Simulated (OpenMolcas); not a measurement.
# Ru⁵⁺ among point charges: CASSCF and CASPT2 levels and susceptibility

Aim: the splitting of the states of Ru⁵⁺ in the field of 6 point charges, its lowest levels with spin-orbit coupling and its magnetic susceptibility.

The numbers are computed with OpenMolcas 26.06 (state-averaged CASSCF and CASPT2, spin-orbit coupling by RASSI with atomic mean-field integrals), except any that are marked as measured or tabulated.

## (1) The system

| Item | Value |
| --- | --- |
| Species | Ru⁵⁺ (ruthenium, Z = 44, 39 electrons) |
| Basis | ANO-RCC-VDZP [6s5p3d1f], 43 functions |
| Scalar Hamiltonian | DKH2, point nucleus |
| Inactive shells | 1s 2s 2p 3s 3p 3d 4s 4p |
| Active space | 3 electrons in 5 orbitals (4d) |
| Some configurations of this space | 4d³ |
| Orbitals | optimised for each spin and parity, averaged over all roots |

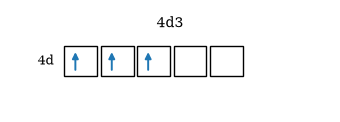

Occupation of the outer shells (arrows by Hund's rule).

The ion sits among 6 point charges of -1.5 e arranged as an octahedron (Oh), 2 Å from the ion.

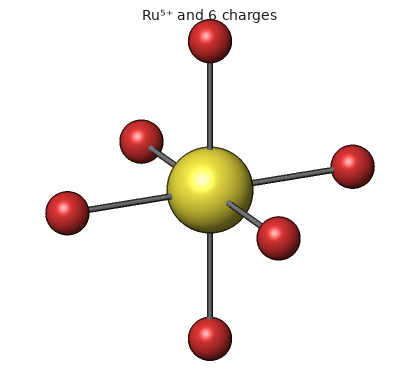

The ion and the point charges (red).

Each step is its own input file, run in one work folder so that later steps find the files of earlier ones. Labels, J, g values, rates, χT and fits are worked out afterwards by a script from the matrices that RASSI stores. The input lists half of the charges; inversion (Group=XYZ) makes the rest.

## (2) Basis and integrals

The input, a.inp:

```
&GATEWAY
Coord
1

Ru 0.0 0.0 0.0
Basis=ANO-RCC-VDZP
Group=XYZ
NoMove
AngMom=0.0 0.0 0.0
AMFI
XField
3 Angstrom 0
2.000000 0.000000 0.000000 -1.500000
0.000000 2.000000 0.000000 -1.500000
0.000000 0.000000 2.000000 -1.500000
&SEWARD
```

Started as:

```sh
$ OMP_NUM_THREADS=1 MOLCAS_MEM=1689 MOLCAS_PROJECT=a pymolcas a.inp > a.log
```

Output:

```text
Basis set label: RU.ANO-RCC...6S5P3D1F.

      Electronic valence basis set:
      ------------------
      Associated Effective Charge  44.000000 au
      Associated Actual Charge     44.000000 au
      Nuclear Model: Point charge

      Shell  nPrim  nBasis  Cartesian Spherical Contaminant
         s      21       6        X
         p      18       5        X
         d      13       3                 X
         f       6       1                 X
                  Relativistic Douglas-Kroll-Hess integrals:
                    - DKH order of Hamiltonian: 2
                    - DKH order of Properties : 0
                  Atomic mean-field integrals
```

## (3) Reference wave functions, quartets of even parity, 10 roots

The input, a.inp:

```
&RASSCF
FileOrb=start.orb
Symmetry=1
Spin=4
nActEl=3 0 0
Inactive=9 9
Ras2=5 0
CIRoot=10 10 1
SDav=10
CIMx=300
Iter=120 100
PrWF=0.3
OrbListing=Nothing
MaxOrb=0
>>> COPY $Project.JobIph JOB001
```

Started as:

```sh
$ OMP_NUM_THREADS=1 MOLCAS_MEM=1689 MOLCAS_PROJECT=a pymolcas a.inp > a.log
```

start.orb holds the contracted functions of the basis, ordered by shell, or the orbitals of the step before.

Output:

```text
Wave function specifications:
      -----------------------------

      Number of closed shell electrons          36
      Number of electrons in active shells       3
      Max number of holes in RAS1 space          0
      Max nr of electrons in RAS3 space          0
      Number of inactive orbitals               18
      Number of active orbitals                  5
      Number of secondary orbitals              20
      Spin quantum number                      1.5
      State symmetry                             1
Orbital specifications:
      -----------------------

      Symmetry species                           1   2
                                                ag  au
      Frozen orbitals                            0   0
      Inactive orbitals                          9   9
      Active orbitals                            5   0
      RAS1 orbitals                              0   0
      RAS2 orbitals                              5   0
      RAS3 orbitals                              0   0
      Secondary orbitals                         7  13
      Deleted orbitals                           0   0
      Number of basis functions                 21  22
      Number of CSFs                            10
      Number of root(s) required                10
      Iter CI   SX   CI       RASSCF       Energy    max ROT     max BLB   max BLB  Level Ln srch  Step   QN
          iter iter root      energy       change     param      element    value   shift minimum  type update
 Nr of preliminary CI iterations:   1
      Total energies have been shifted. Add                -4000.00 au
        1   1    6    0  -533.13644814    0.00E+00   2.61E-01*   9  15 2 -4.77E-01*  0.00   0.00    SX    NO
        2   1    5    0  -533.62327175   -4.87E-01* -1.16E-02    7  13 2  9.43E-02*  0.00   0.00    SX    NO
        3   1    4    0  -533.62900175   -5.73E-03*  4.46E-03    4  13 2  9.21E-03*  0.00   0.00    SX    NO
        4   1    4    0  -533.62908722   -8.55E-05*  1.15E-03    8  14 2  2.48E-03*  0.00   0.00    SX    NO
        5   1    3    0  -533.62909304   -5.82E-06*  2.75E-04    9  15 2 -5.69E-04*  0.00   0.78    QN   YES
        6   1    2    0  -533.62909356   -5.18E-07*  1.84E-06    8  14 2  7.27E-06   0.00   1.00    QN   YES
        7   1    2    0  -533.62909356   -5.64E-11   1.35E-07    9  19 2  9.00E-07   0.00   1.18    QN   YES
      Convergence after  7 iterations
        8   1    2    0  -533.62909356   -1.55E-11   1.35E-07    9  19 2  5.57E-08   0.00   1.18    QN   YES
      Natural orbitals and occupation numbers for root  1
      sym 1:   1.000000   1.000000   0.000000   0.000000   1.000000
      Natural orbitals and occupation numbers for root  2
      sym 1:   0.993039   0.993039   0.006961   0.006961   1.000000
      Natural orbitals and occupation numbers for root  3
      sym 1:   0.993025   0.006975   0.993025   0.006975   1.000000
::    RASSCF root number  1 Total energy:  -4533.67588573
::    RASSCF root number  2 Total energy:  -4533.65400482
::    RASSCF root number  3 Total energy:  -4533.65400482
::    RASSCF root number  4 Total energy:  -4533.65400482
::    RASSCF root number  5 Total energy:  -4533.63776246
::    RASSCF root number  6 Total energy:  -4533.63776246
::    RASSCF root number  7 Total energy:  -4533.63776246
::    RASSCF root number  8 Total energy:  -4533.57991601
::    RASSCF root number  9 Total energy:  -4533.57991601
::    RASSCF root number 10 Total energy:  -4533.57991601
```

## (4) Reference wave functions, doublets of even parity, 40 roots

The input, a.inp:

```
&RASSCF
FileOrb=start.orb
Symmetry=1
Spin=2
nActEl=3 0 0
Inactive=9 9
Ras2=5 0
CIRoot=40 40 1
SDav=40
CIMx=300
Iter=120 100
PrWF=0.3
OrbListing=Nothing
MaxOrb=0
>>> COPY $Project.JobIph JOB002
```

Started as:

```sh
$ OMP_NUM_THREADS=1 MOLCAS_MEM=1689 MOLCAS_PROJECT=a pymolcas a.inp > a.log
```

Output:

```text
Wave function specifications:
      -----------------------------

      Number of closed shell electrons          36
      Number of electrons in active shells       3
      Max number of holes in RAS1 space          0
      Max nr of electrons in RAS3 space          0
      Number of inactive orbitals               18
      Number of active orbitals                  5
      Number of secondary orbitals              20
      Spin quantum number                      0.5
      State symmetry                             1
Orbital specifications:
      -----------------------

      Symmetry species                           1   2
                                                ag  au
      Frozen orbitals                            0   0
      Inactive orbitals                          9   9
      Active orbitals                            5   0
      RAS1 orbitals                              0   0
      RAS2 orbitals                              5   0
      RAS3 orbitals                              0   0
      Secondary orbitals                         7  13
      Deleted orbitals                           0   0
      Number of basis functions                 21  22
      Number of CSFs                            40
      Number of root(s) required                40
      Iter CI   SX   CI       RASSCF       Energy    max ROT     max BLB   max BLB  Level Ln srch  Step   QN
          iter iter root      energy       change     param      element    value   shift minimum  type update
 Nr of preliminary CI iterations:   1
      Total energies have been shifted. Add                -4000.00 au
        1   1    4    0  -533.52394036    0.00E+00  -1.05E-02   11  18 1 -8.14E-03*  0.00   0.00    SX    NO
        2   1    4    0  -533.52430046   -3.60E-04*  1.83E-03    8  14 2 -4.56E-03*  0.00   0.00    SX    NO
        3   1    4    0  -533.52431780   -1.73E-05*  5.68E-04    8  14 2  9.24E-04*  0.00   0.00    SX    NO
        4   1    3    0  -533.52431910   -1.30E-06*  1.53E-04    8  14 2 -2.92E-04*  0.00   0.00    SX    NO
        5   1    3    0  -533.52431920   -1.02E-07*  3.39E-05    8  14 2  7.92E-05   0.00   0.78    QN   YES
        6   1    2    0  -533.52431921   -8.73E-09   5.58E-08    9  15 1  2.21E-07   0.00   1.00    QN   YES
      Convergence after  6 iterations
        7   1    2    0  -533.52431921   -3.64E-12   5.58E-08    9  15 1  2.58E-08   0.00   1.00    QN   YES
      Natural orbitals and occupation numbers for root  1
      sym 1:   0.061895   0.955174   0.092780   0.990997   0.899154
      Natural orbitals and occupation numbers for root  2
      sym 1:   0.092780   0.941709   0.061895   0.905886   0.997729
      Natural orbitals and occupation numbers for root  3
      sym 1:   0.064225   0.945704   0.179596   0.857747   0.952729
::    RASSCF root number  1 Total energy:  -4533.59277021
::    RASSCF root number  2 Total energy:  -4533.59277021
::    RASSCF root number  3 Total energy:  -4533.58959820
::    RASSCF root number  4 Total energy:  -4533.58959820
::    RASSCF root number  5 Total energy:  -4533.58959820
::    RASSCF root number  6 Total energy:  -4533.58040201
::    RASSCF root number  7 Total energy:  -4533.57535213
::    RASSCF root number  8 Total energy:  -4533.57535213
::    RASSCF root number  9 Total energy:  -4533.57535213
::    RASSCF root number 10 Total energy:  -4533.56323850
::    RASSCF root number 11 Total energy:  -4533.56323850
::    RASSCF root number 12 Total energy:  -4533.56323850
::    RASSCF root number 13 Total energy:  -4533.56232789
::    RASSCF root number 14 Total energy:  -4533.56232789
::    RASSCF root number 15 Total energy:  -4533.56232789
::    RASSCF root number 16 Total energy:  -4533.55339411
::    RASSCF root number 17 Total energy:  -4533.55339411
::    RASSCF root number 18 Total energy:  -4533.54658281
::    RASSCF root number 19 Total energy:  -4533.54658281
::    RASSCF root number 20 Total energy:  -4533.54658281
::    RASSCF root number 21 Total energy:  -4533.54071552
::    RASSCF root number 22 Total energy:  -4533.54071552
::    RASSCF root number 23 Total energy:  -4533.54071552
::    RASSCF root number 24 Total energy:  -4533.53482643
::    RASSCF root number 25 Total energy:  -4533.53482643
::    RASSCF root number 26 Total energy:  -4533.53482643
::    RASSCF root number 27 Total energy:  -4533.52123713
::    RASSCF root number 28 Total energy:  -4533.52123713
::    RASSCF root number 29 Total energy:  -4533.48964865
::    RASSCF root number 30 Total energy:  -4533.48714021
```

(Continued in part 2 of 2.)

Timing: of two timed runs behind this, the shorter took 2.5 s of wall time and the longer 8.4 s, on one thread of Arm Neoverse V2. The hosts were shared, so the times are rough.
